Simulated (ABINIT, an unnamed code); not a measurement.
## GaP (P6_3mc): bands and cutoff in G0W0 with ABINIT

Aim: raise bands and screening cutoff together for GaP (P6_3mc) and follow gap and time.

Method: LDA and many-body steps on it, plane waves, in ABINIT 10.8.3.

## Step 1: The structure

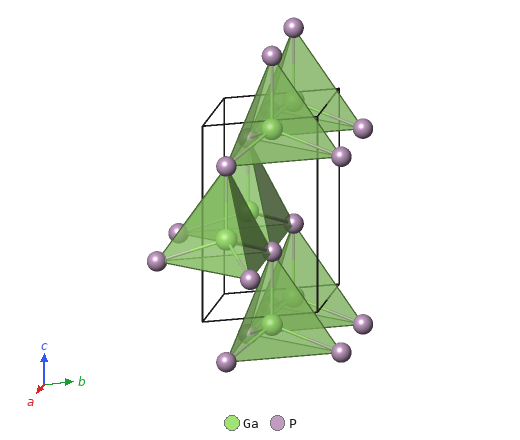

The starting structure, seen slightly off an axis (gallium green, phosphorus pink). 2×1×1 cells are drawn. Some periodic images of atoms are drawn too.

The cell and positions are those that the Materials Project relaxed with its own functionals (PBE, PBE+U or r2SCAN), kept fixed. This is not the form that GaP usually takes at ambient conditions.

## Step 2: Empty states on the mesh, 3×3×2 mesh, 599 bands

This step: ABINIT 10.8.3; DFT, LDA, plane waves, norm-conserving pseudopotentials.

The sums over transitions need many empty states on a uniform mesh; this step solves for them.

run.abi reads:

```
acell 3*1.0 Angstrom
rprim 
  3.841718884622 -0.000000000005 0.000000000000
  -1.920859442307 3.327026148284 0.000000000000
  0.000000000000 0.000000000000 6.332932730000
ntypat 2
znucl 31 15
natom 4
typat 1 1 2 2
xred 
  0.666666666667 0.333333333333 0.500054490000
  0.333333333333 0.666666666667 0.000054490000
  0.666666666667 0.333333333333 0.873945510000
  0.333333333333 0.666666666667 0.373945510000
pp_dirpath "pseudos"
pseudos "Ga.upf, P.upf"
ecut 45
ngkpt 3 3 2
nshiftk 1
shiftk 0 0 0
kptopt 1
chksymbreak 0
iscf -2
irdden 1
istwfk *1
nband 599
nbdbuf 54
tolwfr 1e-09
nstep 60
prtvol 0
indata_prefix "in"
outdata_prefix "out"
tmpdata_prefix "tmp"
```

The run is started by

```
$ OMP_NUM_THREADS=1 mpirun -n 6 abinit run.abi > log
```

Numbers of over 12 decimals in the logs are rounded to 6 here.

The program printed:

```text
.Version 10.8.3 of ABINIT. v10.8.2 released Aug 2026.

 Symmetries : space group P6_3 m c (#186); Bravais hP (primitive hexag.)
[... echo of the input left out ...]
== DATASET  1 ==================================================================
-   mpi_nproc: 6, omp_nthreads: 1 (-1 if OMP is not activated)

--- !DatasetInfo
iteration_state: {dtset: 1, }
dimensions: {natom: 4, nkpt: 6, mband: 599, nsppol: 1, nspinor: 1, nspden: 1, mpw: 7893, }
cutoff_energies: {ecut:  45.0, pawecutdg:  -1.0, }
[...]
7.41345    7.47438    7.47458    7.47932    7.47961    7.49501    7.49804    7.49862
   7.50161    7.50181    7.53958    7.54064    7.55404    7.55918    7.56133    7.56534
   7.56665    7.56989    7.57646    7.58856    7.59107    7.60091    7.60842
 prteigrs : prtvol=0 or 1, do not print more k-points.

== END DATASET(S) ==============================================================
================================================================================

 -outvars: echo values of variables after computation  --------
            nband         599
             nkpt           6
          spgroup         186
 [... the other variables as echoed above ...]

 Calculation completed.
```

The job ended after 14 min (6 MPI ranks of Arm Neoverse N1, shared host; peak memory 1.1 GiB).

This step gave:

| Item | Value |
| --- | --- |
| gap | 1.189 eV |
| k of the valence top | 0, 0, 0 |
| k of the conduction bottom | 0, 0, 0 |
| least direct gap | 1.189 eV |
| k points computed | 6 |
| lowest point of the top converged band, above the valence top | 182.9732 eV |

On this mesh the gap is 1.189 eV.

The density comes from a self-consistent run that is not shown.

## Step 3: Screening, 3×3×2 mesh, 90 bands, screening to 95.2 eV

The RPA dielectric matrix is built and inverted for each q.

This step: RPA screening on LDA, plane waves, norm-conserving pseudopotentials.

run.abi, as its differences from that of step 2:

```diff
@@ -22,10 +22,11 @@
 chksymbreak 0
-iscf -2
-irdden 1
 istwfk *1
-nband 599
-nbdbuf 54
-tolwfr 1e-09
-nstep 60
-prtvol 0
+occopt 1
+irdwfk 1
+optdriver 3
+nband 90
+ecuteps 3.5
+inclvkb 2
+awtr 1
+symchi 1
 indata_prefix "in"
```

The run is started by

```
$ OMP_NUM_THREADS=1 mpirun -n 8 abinit run.abi > log
```

The program printed:

```text
.Version 10.8.3 of ABINIT. v10.8.2 released Aug 2026.

 Symmetries : space group P6_3 m c (#186); Bravais hP (primitive hexag.)
[... echo of the input left out ...]
== DATASET  1 ==================================================================
-   mpi_nproc: 8, omp_nthreads: 1 (-1 if OMP is not activated)

--- !DatasetInfo
iteration_state: {dtset: 1, }
dimensions: {natom: 4, nkpt: 6, mband: 90, nsppol: 1, nspinor: 1, nspden: 1, mpw: 7893, }
cutoff_energies: {ecut:  45.0, pawecutdg:  -1.0, }
electrons: {nelect:   5.20000000E+01, charge:   0.00000000E+00, occopt:   1.00000000E+00, tsmear:   1.00000000E-02, }

 SCREENING: Calculation of the susceptibility and dielectric matrices

 Based on a program developped by R.W. Godby, V. Olevano, G. Onida, and L. Reining.
 Incorporated in ABINIT by V. Olevano, G.-M. Rignanese, and M. Torrent.
.Using double precision arithmetic ; gwpc =  8

[... cell and pseudopotentials left out ...]
--------------------------------------------------------------------------------

 ==== K-mesh for the wavefunctions ====
 Number of points in the irreducible wedge :     6
[... list of points left out ...]
 Together with 12 symmetry operations and time-reversal symmetry
 yields    18 points in the full Brillouin Zone.

 ==== Q-mesh for the screening function ====
 Number of points in the irreducible wedge :     6
[... list of points left out ...]
 Together with 12 symmetry operations and time-reversal symmetry
 yields    18 points in the full Brillouin Zone.

 setmesh: FFT mesh size selected  =    25x   25x   48
          total number of points  =        30000

 vcoul_init : cutoff-mode = AUXILIARY_FUNCTION
 q-points for optical limit:   1
     1)      0.000010    0.000020    0.000030

- screening: taking advantage of time-reversal symmetry
- Maximum band index for partially occupied states nbvw = 26
- Remaining bands to be divided among processors   nbcw = 64
- Number of bands treated by each node ~8

 Number of electrons calculated from density =   52.0000; Expected =   52.0000
 average of density, n =  0.095196
 r_s =    1.3586
 omega_plasma =   29.7622 [eV]

 calculating chi0 at frequencies [eV] :
  1    0.000000E+00    0.000000E+00
  2    0.000000E+00    2.976224E+01

--------------------------------------------------------------------------------
  q-point number  1        q = ( 0.000000, 0.000000, 0.000000) [r.l.u.]
--------------------------------------------------------------------------------
[... chi0 elements left out ...]
 For q-point:  0.000010 0.000020 0.000030
  dielectric constant =  21.6080
  dielectric constant without local fields =  23.6068

  Average fulfillment of the sum rule on Im[epsilon] for q-point    1 :     30.47  [%]
[... wings left out ...]
  q-point number  2        q = ( 0.333333, 0.000000, 0.000000) [r.l.u.]
--------------------------------------------------------------------------------
[... chi0 elements left out ...]
  Average fulfillment of the sum rule on Im[epsilon] for q-point    2 :     32.83  [%]

 [... 4 further q-points ...]
```

It took 26 s on 8 MPI ranks; peak memory 1.8 GiB.

Numbers from this step:

```
ε∞ with local fields, on this mesh, along the program's q direction : 21.61
the same without local fields                                       : 23.61
plasma frequency                                                    : 29.76 eV
plane waves in the screening matrix                                 : 161
```

Local fields lower ε∞ by 8 %. On a Γ-centred mesh this coarse the value itself is usually too large, while a short band sum pulls it down.

## Step 4: 90 bands, 95.2 eV

The self-energy is evaluated for the states that the input lists, and the levels follow from it, in one-shot runs by the linearised quasiparticle equation.

This step: G0W0 on LDA, plane waves, norm-conserving pseudopotentials.

run.abi, as its differences from that of step 3:

```diff
@@ -25,8 +25,15 @@
 irdwfk 1
-optdriver 3
+optdriver 4
 nband 90
+gwcalctyp 0
+ecutsigx 45
+symsigma 1
+nkptgw 1
+kptgw 
+  0.0000000000 0.0000000000 0.0000000000
+bdgw 
+  25 28
 ecuteps 3.5
-inclvkb 2
-awtr 1
-symchi 1
+irdscr 1
+ppmodel 1
 indata_prefix "in"
```

The program printed:

```text
.Version 10.8.3 of ABINIT. v10.8.2 released Aug 2026.

 Symmetries : space group P6_3 m c (#186); Bravais hP (primitive hexag.)
[... echo of the input left out ...]
== DATASET  1 ==================================================================
-   mpi_nproc: 8, omp_nthreads: 1 (-1 if OMP is not activated)

--- !DatasetInfo
iteration_state: {dtset: 1, }
dimensions: {natom: 4, nkpt: 6, mband: 90, nsppol: 1, nspinor: 1, nspden: 1, mpw: 7893, }
cutoff_energies: {ecut:  45.0, pawecutdg:  -1.0, }
electrons: {nelect:   5.20000000E+01, charge:   0.00000000E+00, occopt:   1.00000000E+00, tsmear:   1.00000000E-02, }

 SIGMA: Calculation of the GW corrections

 Based on a program developped by R.W. Godby, V. Olevano, G. Onida, and L. Reining.
 Incorporated in ABINIT by V. Olevano, G.-M. Rignanese, and M. Torrent.
.Using double precision arithmetic ; gwpc =  8

[... cell and pseudopotentials left out ...]
--------------------------------------------------------------------------------

 ==== K-mesh for the wavefunctions ====
 Number of points in the irreducible wedge :     6
[... list of points left out ...]
 Together with 12 symmetry operations and time-reversal symmetry
 yields    18 points in the full Brillouin Zone.

 ==== Q-mesh for screening function ====
 Number of points in the irreducible wedge :     6
[... list of points left out ...]
 Together with 12 symmetry operations and time-reversal symmetry
 yields    18 points in the full Brillouin Zone.

 vcoul_init : cutoff-mode = AUXILIARY_FUNCTION
 q-points for optical limit:   1
     1)      0.000010    0.000020    0.000030
 setmesh: FFT mesh size selected  =    45x   45x   80
          total number of points  =       162000

 Number of electrons calculated from density =   52.0000; Expected =   52.0000
 average of density, n =  0.095196
 r_s =    1.3586
 omega_plasma =   29.7622 [eV]

 === KS Band Gaps ===
  >>>> For spin  1
   Minimum direct gap =   1.1884 [eV], located at k-point      :   0.0000  0.0000  0.0000
   Fundamental gap    =   1.1884 [eV], Top of valence bands at :   0.0000  0.0000  0.0000
                                       Bottom of conduction at :   0.0000  0.0000  0.0000
 SIGMA fundamental parameters:
 PLASMON POLE MODEL  1
 number of plane-waves for SigmaX                 7825
 number of plane-waves for SigmaC and W            161
 number of plane-waves for wavefunctions          7825
 number of bands                                    90
 number of independent spin polarizations            1
 number of spinorial components                      1
 number of k-points in IBZ                           6
 number of q-points in IBZ                           6
 number of symmetry operations                      12
 number of k-points in BZ                           18
 number of q-points in BZ                           18
 number of frequencies for dSigma/dE                 9
 frequency step for dSigma/dE [eV]                0.25
 number of omega for Sigma on real axis              0
 max omega for Sigma on real axis  [eV]           0.00
 zcut for avoiding poles [eV]                     0.10

 EPSILON^-1 parameters (SCR file):
 dimension of the eps^-1 matrix on file            161
 dimension of the eps^-1 matrix used               161
 number of plane-waves for wavefunctions          7825
 number of bands                                    90
 number of q-points in IBZ                           6
 number of frequencies                               2
 number of real frequencies                          1
 number of imag frequencies                          1

 matrix elements of self-energy operator (all in [eV])

 Perturbative Calculation

--- !SelfEnergy_ee
iteration_state: {dtset: 1, }
kpoint     : [   0.000,    0.000,    0.000, ]
spin       : 1
KS_gap     :    1.188
QP_gap     :    2.200
Delta_QP_KS:    1.011
data: !SigmaeeData |
     Band     E0 <VxcDFT>   SigX SigC(E0)      Z dSigC/dE  Sig(E)    E-E0       E
       25   5.178 -13.249 -15.208   1.758   0.784  -0.276 -13.406  -0.157   5.021
       26   5.178 -13.249 -15.208   1.758   0.784  -0.276 -13.406  -0.157   5.021
       27   6.366 -12.238  -7.446  -3.722   0.798  -0.252 -11.384   0.854   7.221
       28   6.783 -13.132  -8.164  -3.749   0.792  -0.263 -12.167   0.965   7.748

== END DATASET(S) ==============================================================
================================================================================

 -outvars: echo values of variables after computation  --------
           etotal      0.0000000000E+00
            nband          90
             nkpt           6
          spgroup         186
 [... the other variables as echoed above ...]

 Calculation completed.
```

It took 6.2 s on 8 MPI ranks; peak memory 1.1 GiB.

Numbers from this step:

```yaml
g0w0_gap_on_the_points_computed: 2.2 eV
starting_gap_on_the_mesh: 1.189 eV
k_of_the_valence_top: 0, 0, 0
k_of_the_conduction_bottom: 0, 0, 0
z_at_the_valence_top: 0.784
z_at_the_conduction_bottom: 0.798
least_direct_g0w0_gap_on_the_computed_points: 2.2 eV
```

The gap on the mesh goes from 1.19 eV to 2.20 eV, a correction of +1.01 eV.

## Step 5: Screening, 3×3×2 mesh, 238 bands, screening to 176.9 eV

This step: RPA screening on LDA, plane waves, norm-conserving pseudopotentials.

run.abi, as its differences from that of step 4:

```diff
@@ -25,15 +25,8 @@
 irdwfk 1
-optdriver 4
-nband 90
-gwcalctyp 0
-ecutsigx 45
-symsigma 1
-nkptgw 1
-kptgw 
-  0.0000000000 0.0000000000 0.0000000000
-bdgw 
-  25 28
-ecuteps 3.5
-irdscr 1
-ppmodel 1
+optdriver 3
+nband 238
+ecuteps 6.5
+inclvkb 2
+awtr 1
+symchi 1
 indata_prefix "in"
```

The program printed:

```text
.Version 10.8.3 of ABINIT. v10.8.2 released Aug 2026.

 Symmetries : space group P6_3 m c (#186); Bravais hP (primitive hexag.)
[... echo of the input left out ...]
== DATASET  1 ==================================================================
-   mpi_nproc: 8, omp_nthreads: 1 (-1 if OMP is not activated)

--- !DatasetInfo
iteration_state: {dtset: 1, }
dimensions: {natom: 4, nkpt: 6, mband: 238, nsppol: 1, nspinor: 1, nspden: 1, mpw: 7893, }
cutoff_energies: {ecut:  45.0, pawecutdg:  -1.0, }
electrons: {nelect:   5.20000000E+01, charge:   0.00000000E+00, occopt:   1.00000000E+00, tsmear:   1.00000000E-02, }

 SCREENING: Calculation of the susceptibility and dielectric matrices

 Based on a program developped by R.W. Godby, V. Olevano, G. Onida, and L. Reining.
 Incorporated in ABINIT by V. Olevano, G.-M. Rignanese, and M. Torrent.
.Using double precision arithmetic ; gwpc =  8

[... cell and pseudopotentials left out ...]
--------------------------------------------------------------------------------

 ==== K-mesh for the wavefunctions ====
 Number of points in the irreducible wedge :     6
[... list of points left out ...]
 Together with 12 symmetry operations and time-reversal symmetry
 yields    18 points in the full Brillouin Zone.

 ==== Q-mesh for the screening function ====
 Number of points in the irreducible wedge :     6
[... list of points left out ...]
 Together with 12 symmetry operations and time-reversal symmetry
 yields    18 points in the full Brillouin Zone.

 setmesh: FFT mesh size selected  =    27x   27x   50
          total number of points  =        36450

 vcoul_init : cutoff-mode = AUXILIARY_FUNCTION
 q-points for optical limit:   1
     1)      0.000010    0.000020    0.000030

- screening: taking advantage of time-reversal symmetry
- Maximum band index for partially occupied states nbvw = 26
- Remaining bands to be divided among processors   nbcw = 212
- Number of bands treated by each node ~26

 Number of electrons calculated from density =   52.0000; Expected =   52.0000
 average of density, n =  0.095196
 r_s =    1.3586
 omega_plasma =   29.7622 [eV]

 calculating chi0 at frequencies [eV] :
  1    0.000000E+00    0.000000E+00
  2    0.000000E+00    2.976224E+01

--------------------------------------------------------------------------------
  q-point number  1        q = ( 0.000000, 0.000000, 0.000000) [r.l.u.]
--------------------------------------------------------------------------------
[... chi0 elements left out ...]
 For q-point:  0.000010 0.000020 0.000030
  dielectric constant =  21.6803
  dielectric constant without local fields =  23.6330

  Average fulfillment of the sum rule on Im[epsilon] for q-point    1 :     49.99  [%]
[... wings left out ...]
  q-point number  2        q = ( 0.333333, 0.000000, 0.000000) [r.l.u.]
--------------------------------------------------------------------------------
[... chi0 elements left out ...]
  Average fulfillment of the sum rule on Im[epsilon] for q-point    2 :     52.11  [%]

 [... 4 further q-points ...]
```

Run time: 2.1 min. Hardware: 8 MPI ranks; peak memory 2.6 GiB.

This step gave:

* ε∞ with local fields, on this mesh, along the program's q direction: 21.68
* the same without local fields: 23.63
* plasma frequency: 29.76 eV
* plane waves in the screening matrix: 415

(Continued in part 2 of 2.)

[Paths, hosts, dates, memory and timing lines, banners, echoed tables and standing remarks are left out of the program output.]

[Logs are printed without paths, hosts, clocks, repeated set-up lines and the standing remarks that a program may print on its own settings, such as how far it seeks lower states.]

[Runs of the session that timed out or met a known fault of the program may be left out.]

[Hosts, paths, dates, database ids (printed as entryN), source tags and the programs' standing remarks are cut or masked in the printed files.]

[G0W0 gaps are taken among the corrected bands and points alone; a level outside them can change the order at an edge.]

[Where the unnamed code stands beside ABINIT at settings called matched, ABINIT's density can come from a denser mesh and the files from another edition; pairs whose starting gaps differed by over 0.03 eV were left out, so agreement reads better than it is.]
